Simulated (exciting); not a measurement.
# Core excitons at the Br K edge of RbBr, part 2 of 2

Wanted: the near-edge spectrum and the bound core excitons at the Br K edge of RbBr.

exciting sodium; X-ray absorption, core-level Bethe-Salpeter equation, exchange and statically screened direct term, Tamm-Dancoff, all-electron LAPW+lo LDA.

So far. Step 3 (A richer basis for the empty states): Against the first ground state the total energy moves by -3 meV an atom and the gap by 0.00 eV. Step 4 (Screening, kernels and BSE for Br atom 2): Maxima (height): 0.7 eV (1.00), 3.3 eV (0.79), 9.5 eV (0.48) and 16.5 eV (0.41).

The database entry behind the starting cell differs from later determinations by our own check (about 0.5 % short), so it need not match the best structure at ambient conditions.

## (5) Independent particles

Level of this step: X-ray absorption, independent-particle transitions from Dirac core states to Kohn-Sham bands, all-electron LAPW+lo LDA (exciting).

Input file input.xml:

```
<input>
  <title>RbBr</title>
  <structure speciespath="." autormt="false" epslat="1.0e-5">
    <crystal>
      <basevect>0.0000000000 6.4760914279 6.4760914279</basevect>
      <basevect>6.4760914279 0.0000000000 6.4760914279</basevect>
      <basevect>6.4760914279 6.4760914279 0.0000000000</basevect>
    </crystal>
    <species speciesfile="Rb.xml" rmt="2.464">
      <atom coord="0.0000000000 0.0000000000 0.0000000000"/>
    </species>
    <species speciesfile="Br.xml" rmt="2.300">
      <atom coord="0.5000000000 0.5000000000 0.5000000000"/>
    </species>
  </structure>
  <groundstate do="skip" xctype="LDA_PW" ngridk="3 3 3" rgkmax="7" gmaxvr="14" nempty="8" swidth="0.001" maxscl="100" epsengy="1e-5"/>
  <xs xstype="BSE" ngridk="4 4 4" ngridq="4 4 4" vkloff="0.097 0.273 0.493" rgkmax="7" nempty="38" gqmax="3" lmaxapwwf="5" lmaxemat="2" broad="0.04630" tevout="true">
    <energywindow intv="487.834 489.451" points="439"/>
    <screening screentype="full" nempty="61"/>
    <BSE xas="true" xasspecies="2" xasatom="1" xasedge="K" bsetype="IP" nstlxas="1 34"/>
    <qpointset>
      <qpoint>0 0 0</qpoint>
    </qpointset>
    <plan>
      <doonly task="bse"/>
    </plan>
  </xs>
</input>
```

The run is started by

```bash
OMP_NUM_THREADS=4 exciting
```

Numbers of over 12 decimals in the logs are rounded to 6 here.

The log of the run:

```text
| EXCITING SODIUM started for task bse ( 445)                                  =
Info(bselauncher): Init time:    0.987729
Info(bselauncher): Setting up and diagonalizing BSE Hamiltonian.
Info(bselauncher): Using momentum transfer vectors from list :   1 to  1
Info(bselauncher): Distributing qmt-points over   1 processes.
Info(bselauncher): BSE type: IP
Info(bselauncher): Momentum transfer list index: iqmt=  1
Info(bselauncher): Momentum transfer: vqmtl=   0.000   0.000   0.000
Info(bse): Inspecting occupations...
Info(setranges_modxs): Number of non-reduced k-points:       64
[...]
highest unoccupied state:  47
  Opening gap with a scissor of:      0.000/H      0.000/eV
Info(select_transitions): Number of participating transitions:    4352
Info(bse): Selecting transitions...
Info(bse):bsegap (eV): 13286.921647
Info(bse): IP requested, nothing much to do
Info(bse): Writing excition energies and oscillator strengths to text file.
Info(makespectrum_dist): Making spectrum using formula for coupling with time reversed AR basis.
Info(makespectrum_dist): Using formalism for vanishing momentum transfer.
Info(writederived): Writing quantities derived from the macroscopic dielectric function.
Info(bselauncher): Spectrum finished for iqmt=  1
Info(bselauncher): All done for BSE type IP
```

Run time: 3 s. Hardware: 4 threads of Intel Xeon at 2.70GHz, shared host.

Maxima (height): 7.0 eV (0.65), 11.0 eV (0.51) and 19.9 eV (0.57). Against the singlet run the r.m.s. difference is 53 %. Moving the earlier curve by +3.6 eV leaves 27 %. The highest maximum lies at 7.0 eV (0.65), against 0.7 eV (1.00).

## (6) Exchange alone

input.xml, as its differences from that of step 5:

```diff
@@ -19,3 +19,3 @@
     <screening screentype="full" nempty="61"/>
-    <BSE xas="true" xasspecies="2" xasatom="1" xasedge="K" bsetype="IP" nstlxas="1 34"/>
+    <BSE xas="true" xasspecies="2" xasatom="1" xasedge="K" bsetype="RPA" nstlxas="1 34"/>
     <qpointset>
```

The run is started by

```bash
OMP_NUM_THREADS=4 exciting
```

The log of the run:

```text
| EXCITING SODIUM started for task bse ( 445)                                  =
Info(bselauncher): Init time:    1.047571
Info(bselauncher): Setting up and diagonalizing BSE Hamiltonian.
Info(bselauncher): Using momentum transfer vectors from list :   1 to  1
Info(bselauncher): Distributing qmt-points over   1 processes.
Info(bselauncher): BSE type: RPA
Info(bselauncher): Momentum transfer list index: iqmt=  1
Info(bselauncher): Momentum transfer: vqmtl=   0.000   0.000   0.000
Info(bse): Inspecting occupations...
Info(setranges_modxs): Number of non-reduced k-points:       64
[...]
Info(setup_bse_block): Setting up RR part of hamiltonian
Info(setup_bse_block): Using RPA approximation
Info(bse): Diagonalizing RR Hamiltonian (TDA)
Info(bse): Invoking Lapack routine ZHEEVR
      4352 eigen solutions found in the interval:
         i1=       1 i2=    4352
Info(bse): Writing excition energies and oscillator strengths to text file.
Info(makespectrum_dist): Making spectrum using formula for coupling with time reversed AR basis.
Info(makespectrum_dist): Using formalism for vanishing momentum transfer.
Info(writederived): Writing quantities derived from the macroscopic dielectric function.
Info(bselauncher): Spectrum finished for iqmt=  1
Info(bselauncher): All done for BSE type RPA
```

The job ended after 2 min (4 threads).

Maxima (height): 7.0 eV (0.65), 11.0 eV (0.51) and 19.9 eV (0.57). The spectrum is that of the independent-particle run within 1 %.

## (7) Direct term alone

input.xml, as its differences from that of step 6:

```diff
@@ -19,3 +19,3 @@
     <screening screentype="full" nempty="61"/>
-    <BSE xas="true" xasspecies="2" xasatom="1" xasedge="K" bsetype="RPA" nstlxas="1 34"/>
+    <BSE xas="true" xasspecies="2" xasatom="1" xasedge="K" bsetype="triplet" nstlxas="1 34"/>
     <qpointset>
```

The run is started by

```bash
OMP_NUM_THREADS=4 exciting
```

The log of the run:

```text
| EXCITING SODIUM started for task bse ( 445)                                  =
Info(bselauncher): Init time:    1.022590
Info(bselauncher): Setting up and diagonalizing BSE Hamiltonian.
Info(bselauncher): Using momentum transfer vectors from list :   1 to  1
Info(bselauncher): Distributing qmt-points over   1 processes.
Info(bselauncher): BSE type: triplet
Info(bselauncher): Momentum transfer list index: iqmt=  1
Info(bselauncher): Momentum transfer: vqmtl=   0.000   0.000   0.000
Info(bse): Inspecting occupations...
[...]
Info(setup_bse_block): Setting up RR part of hamiltonian
Info(setup_bse_block): Triplet spin state
Info(bse): Diagonalizing RR Hamiltonian (TDA)
Info(bse): Invoking Lapack routine ZHEEVR
      4352 eigen solutions found in the interval:
         i1=       1 i2=    4352
Info(bse): Writing excition energies and oscillator strengths to text file.
Info(makespectrum_dist): Making spectrum using formula for coupling with time reversed AR basis.
Info(makespectrum_dist): Using formalism for vanishing momentum transfer.
Info(writederived): Writing quantities derived from the macroscopic dielectric function.
Info(bselauncher): Spectrum finished for iqmt=  1
Info(bselauncher): All done for BSE type triplet
```

Elapsed: 99 s, on 4 threads.

Maxima (height): 0.7 eV (1.00), 3.3 eV (0.79), 9.5 eV (0.48) and 16.5 eV (0.41). The spectrum is that of the singlet run within 1 %.

## (8) Another input

In this try the input is made faulty on purpose, to show what that does.

input.xml, as its differences from that of step 7:

```diff
@@ -16,6 +16,6 @@
   <groundstate do="skip" xctype="LDA_PW" ngridk="3 3 3" rgkmax="7" gmaxvr="14" nempty="8" swidth="0.001" maxscl="100" epsengy="1e-5"/>
-  <xs xstype="BSE" ngridk="4 4 4" ngridq="4 4 4" vkloff="0.097 0.273 0.493" rgkmax="7" nempty="38" gqmax="3" lmaxapwwf="5" lmaxemat="2" broad="0.04630" tevout="true">
+  <xs xstype="BSE" ngridk="4 4 4" ngridq="4 4 4" vkloff="0.097 0.273 0.493" rgkmax="7" nempty="38" gqmax="0.6" lmaxapwwf="5" lmaxemat="2" broad="0.04630" tevout="true">
     <energywindow intv="487.834 489.451" points="439"/>
     <screening screentype="full" nempty="61"/>
-    <BSE xas="true" xasspecies="2" xasatom="1" xasedge="K" bsetype="triplet" nstlxas="1 34"/>
+    <BSE xas="true" xasspecies="2" xasatom="1" xasedge="K" bsetype="singlet" nstlxas="1 34"/>
     <qpointset>
@@ -24,3 +24,6 @@
     <plan>
-      <doonly task="bse"/>
+      <doonly task="xsgeneigvec"/>
+      <doonly task="screen"/>
+      <doonly task="scrcoulint"/>
+      <doonly task="exccoulint"/>
     </plan>
```

Input file input.xml for the last start (plan only):

```
  <plan>
    <doonly task="bse"/>
  </plan>
```

The run is started by

```bash
OMP_NUM_THREADS=1 mpirun -n 4 exciting
OMP_NUM_THREADS=4 exciting
```

The log of the run:

```text
| EXCITING SODIUM started for task xsgeneigvec ( 301)                          =
One-shot GS runs for BSE calculations
One-shot GS runs for k+qmt/2 grids
Info(xsgeneigvec): Generating eigenvectors for Q-point      1
Info(xsgeneigvec): Generation of eigenvectors finished
| EXCITING SODIUM started for task screen ( 430)                               =
Info(screenlauncher): Calculating screening for unshifted q-grid.
Info(screenlauncher): Number of q points:       8
Info(screenlauncher): lowest (partially)  unoccupied state:     14
[...]
Info(setup_bse_block): Setting up RR part of hamiltonian
Info(setup_bse_block): Singlet spin state
Info(bse): Diagonalizing RR Hamiltonian (TDA)
Info(bse): Invoking Lapack routine ZHEEVR
      4352 eigen solutions found in the interval:
         i1=       1 i2=    4352
Info(bse): Writing excition energies and oscillator strengths to text file.
Info(makespectrum_dist): Making spectrum using formula for coupling with time reversed AR basis.
Info(makespectrum_dist): Using formalism for vanishing momentum transfer.
Info(writederived): Writing quantities derived from the macroscopic dielectric function.
Info(bselauncher): Spectrum finished for iqmt=  1
Info(bselauncher): All done for BSE type singlet
```

Elapsed: 2.8 min, on 4 MPI ranks.

The input has a fault: the cutoff of the kernels is far too low. Against the singlet run the r.m.s. difference is 20 %. The highest maximum lies at 1.2 eV (0.76), against 0.7 eV (1.00). The first bright state moves from -0.33 to -0.16 eV. The kernels miss the short-range part of the Coulomb interaction, its components above their cutoff.

```tsv
E (eV)	first run	this run
-10.0	0.03	0.02
-9.0	0.03	0.02
-8.0	0.04	0.03
-7.0	0.04	0.03
-6.0	0.05	0.04
-5.0	0.07	0.05
-4.0	0.10	0.07
-3.0	0.15	0.10
-2.0	0.24	0.15
-1.0	0.45	0.27
0.0	0.84	0.52
1.0	0.98	0.75
2.0	0.81	0.71
3.0	0.78	0.67
4.0	0.75	0.73
5.0	0.65	0.69
6.0	0.53	0.60
7.0	0.41	0.45
8.0	0.40	0.39
9.0	0.47	0.45
10.0	0.47	0.50
11.0	0.45	0.48
12.0	0.44	0.48
13.0	0.42	0.46
14.0	0.39	0.44
15.0	0.39	0.42
16.0	0.40	0.44
17.0	0.41	0.46
18.0	0.40	0.47
19.0	0.37	0.46
20.0	0.30	0.39
21.0	0.28	0.35
22.0	0.27	0.35
```

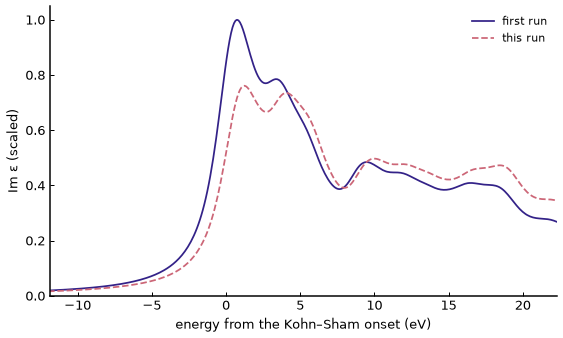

This run beside the first singlet run.

## (9) Ground state with other settings

In this try the input is made faulty on purpose, to show what that does.

Input file input.xml:

```
<input>
  <title>RbBr</title>
  <structure speciespath="." autormt="false" epslat="1.0e-5">
    <crystal>
      <basevect>0.0000000000 6.4760914279 6.4760914279</basevect>
      <basevect>6.4760914279 0.0000000000 6.4760914279</basevect>
      <basevect>6.4760914279 6.4760914279 0.0000000000</basevect>
    </crystal>
    <species speciesfile="Rb.xml" rmt="2.464">
      <atom coord="0.0000000000 0.0000000000 0.0000000000"/>
    </species>
    <species speciesfile="Br.xml" rmt="2.300">
      <atom coord="0.5000000000 0.5000000000 0.5000000000"/>
    </species>
  </structure>
  <groundstate do="fromscratch" xctype="LDA_PW" ngridk="3 3 3" rgkmax="7" gmaxvr="14" nempty="8" swidth="0.001" maxscl="3" epsengy="1e-5"/>
</input>
```

Input file SPECIES.xml, added lines:

```
<lo l="L">  <!-- L = 0, 1, 2 -->
  <wf matchingOrder="0" trialEnergy="0.1500" searchE="false"/>
  <wf matchingOrder="1" trialEnergy="0.1500" searchE="false"/>
  <wf matchingOrder="0" trialEnergy="0.9000" searchE="false"/>
</lo>
```

The run is started by

```bash
OMP_NUM_THREADS=1 mpirun -n 4 exciting
```

The log of the run:

```text
EXCITING SODIUM started
********************************************************************************
* Ground-state run starting from atomic densities                              *
********************************************************************************
+ Starting initialization                                                      +
[... lattice and species ...]
 Spin treatment                             :    spin-unpolarised
 Number of Bravais lattice symmetries       :      48
 Number of crystal symmetries               :      48
 k-point grid                               :       3    3    3
 Total number of k-points                   :       4
 k-point set is reduced with crystal symmetries
 R^MT_min * |G+k|_max (rgkmax)              :       7.00000000
 Species with R^MT_min                      :       2 (Br)
 Maximum |G+k| for APW functions            :       3.04347826
 Maximum |G| for potential and density      :      14.00000000
 G-vector grid sizes                        :      45    45    45
 Total number of G-vectors                  :   25125
 Maximum angular momentum used for
     APW functions                          :       8
     computing H and O matrix elements      :       8
     potential and density                  :       8
     inner part of muffin-tin               :       2
 Total nuclear charge                       :     -72.00000000
 Total electronic charge                    :      72.00000000
 Total core charge                          :      46.00000000
 Total valence charge                       :      26.00000000
 Number of empty states                     :       8
 Total number of valence states             :      22
 Maximum Hamiltonian size                   :     300
 Maximum number of plane-waves              :     259
 Total number of local-orbitals             :      41
 Exchange-correlation type                  :       3
     Perdew-Wang, Phys. Rev. B 45, 13244 (1992)
 Smearing scheme                            :    Gaussian
 Smearing width                             :       0.00100000
 Using multisecant Broyden potential mixing
+ Ending initialization                                                        +
********************************************************************************
* Groundstate module started                                                   *
********************************************************************************
 Output level for this task is set to normal
+ Self-consistent loop started                                                 +
 Density and potential initialised from atomic data
+ SCF iteration number :    1                                                  +
 Total energy                               :     -5584.01608251
 _______________________________________________________________
[...]
Total energy                               :     -5582.34256234
 _______________________________________________________________
 Fermi energy                               :         0.03769888
 Kinetic energy                             :      5729.08977671
 Coulomb energy                             :    -11125.13364601
 Exchange energy                            :      -179.74359958
 Correlation energy                         :        -6.55509346
 DOS at Fermi energy (states/Ha/cell)       :         0.00000000
 Electron charges :
     core                                   :        46.00000000
     core leakage                           :         0.00024498
     valence                                :        26.00000000
     interstitial                           :         3.53985671
     charge in muffin-tin spheres :
                  atom     1    Rb          :        35.15197317
                  atom     2    Br          :        33.30817012
     total charge in muffin-tins            :        68.46014329
     total charge                           :        72.00000000
 Estimated fundamental gap                  :         0.15732705
        valence-band maximum at    1      0.0000  0.0000  0.0000
     conduction-band minimum at    1      0.0000  0.0000  0.0000
 RMS change in effective potential (target) :  0.184772E-01  ( 0.100000E-05)
 Absolute change in total energy   (target) :   1.67352      ( 0.100000E-04)
 Charge distance                   (target) :  0.266718E-02  ( 0.100000E-04)
+ Reached self-consistent loops maximum :    3                                 +
 Total energy                               :     -5581.65525141
 _______________________________________________________________
 Fermi energy                               :         0.04283044
 Kinetic energy                             :      5729.63659395
 Coulomb energy                             :    -11125.01276379
 Exchange energy                            :      -179.72501092
 Correlation energy                         :        -6.55407064
 DOS at Fermi energy (states/Ha/cell)       :         0.00000000
 Electron charges :
     core                                   :        46.00000000
     core leakage                           :         0.00024467
     valence                                :        26.00000000
     interstitial                           :         3.57955615
     charge in muffin-tin spheres :
                  atom     1    Rb          :        35.16278915
                  atom     2    Br          :        33.25765470
     total charge in muffin-tins            :        68.42044385
     total charge                           :        72.00000000
 Estimated fundamental gap                  :         0.15034231
        valence-band maximum at    1      0.0000  0.0000  0.0000
     conduction-band minimum at    1      0.0000  0.0000  0.0000
+ Self-consistent loop stopped                                                 +
 STATE.OUT is written
********************************************************************************
* Groundstate module stopped                                                   *
********************************************************************************
 Total time spent (seconds)                 :         5.02
- CAUTION! Warnings have been written in file WARNING.OUT !                    -
| EXCITING SODIUM stopped                                                      =
```

It took 6 s on 4 MPI ranks.

No converged result was reached; the numbers in the log don't describe the system.

The fault put into the input: the self-consistent loop is cut at three steps.

## (10) From independent particles to the full kernel

```tsv
level	curve passes 0.15 (eV)	highest maximum (eV)	its height
IP	0.3	7.0	0.65
RPA	0.3	7.0	0.65
direct only	-2.9	0.7	1.00
singlet	-2.9	0.7	1.00
```

```tsv
E (eV)	IP	RPA	direct only	singlet
-9.0	0.02	0.02	0.03	0.03
-8.0	0.02	0.02	0.04	0.04
-7.0	0.02	0.02	0.04	0.04
-6.0	0.02	0.02	0.05	0.05
-5.0	0.03	0.03	0.07	0.07
-4.0	0.04	0.04	0.10	0.10
-3.0	0.05	0.05	0.15	0.15
-2.0	0.06	0.06	0.24	0.24
-1.0	0.08	0.08	0.45	0.45
0.0	0.13	0.13	0.84	0.84
1.0	0.22	0.22	0.98	0.98
2.0	0.37	0.37	0.81	0.81
3.0	0.50	0.50	0.78	0.78
4.0	0.54	0.54	0.75	0.75
5.0	0.60	0.60	0.65	0.65
6.0	0.62	0.62	0.53	0.53
7.0	0.64	0.64	0.41	0.41
8.0	0.57	0.57	0.40	0.40
9.0	0.45	0.45	0.47	0.47
10.0	0.48	0.48	0.47	0.47
11.0	0.51	0.51	0.45	0.45
12.0	0.49	0.49	0.44	0.44
13.0	0.49	0.49	0.42	0.42
14.0	0.49	0.49	0.39	0.39
15.0	0.49	0.49	0.39	0.39
16.0	0.47	0.47	0.40	0.40
17.0	0.48	0.48	0.41	0.41
18.0	0.51	0.51	0.40	0.40
19.0	0.54	0.54	0.37	0.37
20.0	0.57	0.57	0.30	0.30
21.0	0.51	0.51	0.28	0.28
22.0	0.47	0.47	0.27	0.27
```

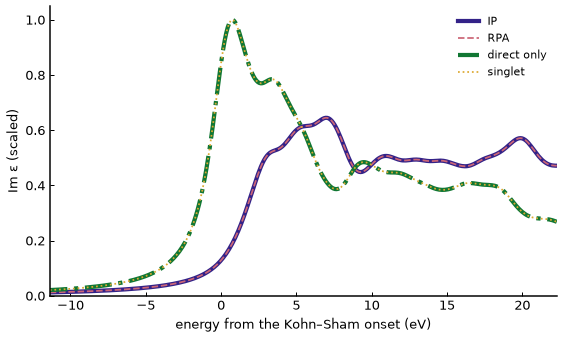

The spectrum at each level.

## (11) Outcome

| Property | Result |
| --- | --- |
| absorber and edge | Br K, atom 2 |
| surroundings | 6 Rb at 3.43 Å (octahedral, site symmetry m-3m) |
| first bright state | -0.33 eV from the Kohn–Sham onset, on this mesh |
| highest maximum | 0.7 eV |
| cost of the BSE run | 28 min on 4 MPI ranks of Intel Xeon at 2.70GHz, shared host; the last task ran on as many threads |

**Reading.** Is a core exciton bound? Undecided on this mesh: the first bright state (over 5 % of the brightest) lies at -0.33 eV from the Kohn–Sham onset and at -0.63 eV from the lowest bare transition of its own mesh; weaker or dark states reach down to -1.10 eV. Exchange alone changes the independent-particle spectrum by 0.0 % r.m.s. Leaving exchange out of the full kernel changes the spectrum by 0.0 % r.m.s. A mesh of 64 points doesn't converge binding energies, and fine structure above the first lines is partly noise of the mesh. Exchange and the short-range direct term aren't converged in the kernel cutoff. The zero comes from the unshifted 3×3×3 ground-state mesh; it is exact only where the band minimum lies on that mesh. The Kohn–Sham onset, 13287 eV, is no photon energy: the scale needs a rigid shift. Bands and screening come from semilocal DFT, whose small gap overscreens. Vibrations and energy-dependent lifetimes are left out. The structure is a published determination, not relaxed.

[Banner, clock and machine lines of the logs are left out without a mark of their own.]

[Logs are printed without paths, hosts, clocks, repeated set-up lines and the standing remarks that a program may print on its own settings, such as how far it seeks lower states.]

[Hosts, paths, dates, database ids (printed as entryN), source tags and the programs' standing remarks are cut or masked in the printed files.]
